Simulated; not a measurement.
# Single-point calculation, with input and output: ZrH₂O₂F₂ (charge +1)

ZrH₂O₂F₂, charge +1, multiplicity 2, computed with UKS PBE-QIDH/def2-SVP.

Some settings of this run were made unusual or wrong on purpose. The geometry was changed on purpose from one at this level: PBE0-D4/def2-TZVP.

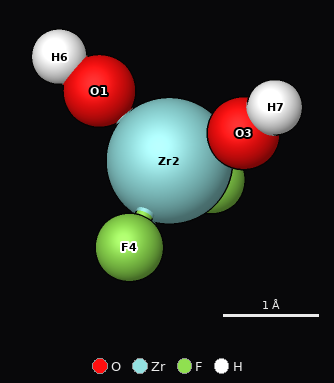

The structure as given in the input (ball-and-stick view, seen at a tilt; atoms are numbered from 1 in the order of the input). Sticks mark near contacts.

**The input**
```yaml
crystal:
  periodic: [false, false, false]
  atoms:
    - {symbol: O, position_ang: [-0.725724, -0.498639, -0.304058]}
    - {symbol: Zr, position_ang: [0.226250, -0.153905, -0.038788]}
    - {symbol: O, position_ang: [0.193868, 0.824766, 0.466257]}
    - {symbol: F, position_ang: [0.673324, -0.798113, 0.755309]}
    - {symbol: F, position_ang: [0.828110, -0.090133, -0.904432]}
    - {symbol: H, position_ang: [-1.227852, -0.716694, -0.407635]}
    - {symbol: H, position_ang: [0.059720, 1.295470, 0.607857]}
basis:
  gaussian: {orbitals: def2-SVP}
total_charge: 1
magnetization: {spin_polarized: true, initial_magnetization: 1}
hamiltonian: {xc: {name: PBE-QIDH}, pseudopotentials: {relativity: none}}
```

Machine: 4 threads of Arm Neoverse V1, 23 GiB of memory available, shared host.

Launched with:
```bash
dft run in.yaml --threads 4 --pin off --events-out ev --progress --plain --max-ram 10444MiB
```

**The program's output**
```
Functional definition: PBE-QIDH
  name "PBE-QIDH"
  cite "Brémond, Sancho-García, Pérez-Jiménez & Adamo, J. Chem. Phys. 141, 031101 (2014) doi:10.1063/1.4890314"
  cite "Perdew, Burke & Ernzerhof, Phys. Rev. Lett. 77, 3865 (1996) doi:10.1103/PhysRevLett.77.3865"
  parameter a = 3^(-1/3)
  parameter c = 1/3
  exchange = (1 - a)*pbe_x + a*exact_x
  correlation = (1 - c)*pbe_c + c*(mp2_os + mp2_ss)
936 factors; integrals over basis functions are off by at most 3.3e-4 eV
mean field evaluation 1: about -10564.1717 eV, gradient 8.0e1 eV
mean field evaluation 2: about -10564.2312 eV, gradient 8.0e1 eV
mean field evaluation 4: about -10582.0455 eV, gradient 2.7e1 eV
mean field evaluation 8: about -10585.7738 eV, gradient 2.3e0 eV
mean field evaluation 16: about -10585.9531 eV, gradient 7.2e-2 eV
mean field evaluation 32: about -10585.9534 eV, gradient 2.2e-4 eV
mean field evaluation 64: about -10568.5332 eV, gradient 5.9e1 eV
mean field evaluation 96: about -10577.4574 eV, gradient 7.6e0 eV
mean field -10585.95340354 eV, -389.0266121631 hartree, gradient 4.3e-6 eV, S^2 0.760096; 4 other end points of the search recorded, 0 dependent functions left out
4 core orbitals not correlated: weight in the atoms' cores, before any rotation towards them, 1.000 or more for the frozen orbitals, at most 0.000 for the correlated occupied ones
reference -10585.95341787 eV, -389.0266126898 hartree; 20, 19 occupied and 73, 74 virtual orbitals, 936 factors
second order -29.01338099 eV of doubles, -0.00000000 eV of singles
Total energy: -10595.62454487 eV, -389.3820200516 hartree
```

**What the run reported**

- outcome: converged
- total energy: −10595.6245 eV
- mean-field energy: −10585.9534 eV
- ⟨S²⟩: 0.760
- SCF solution under orbital rotations: stable
- wall time: 9 s (CPU time 33 s)
- peak memory: 0.41 GiB

A setting was made wrong on purpose: squeeze. The program still converged; that alone doesn't make its numbers results for the intended system.
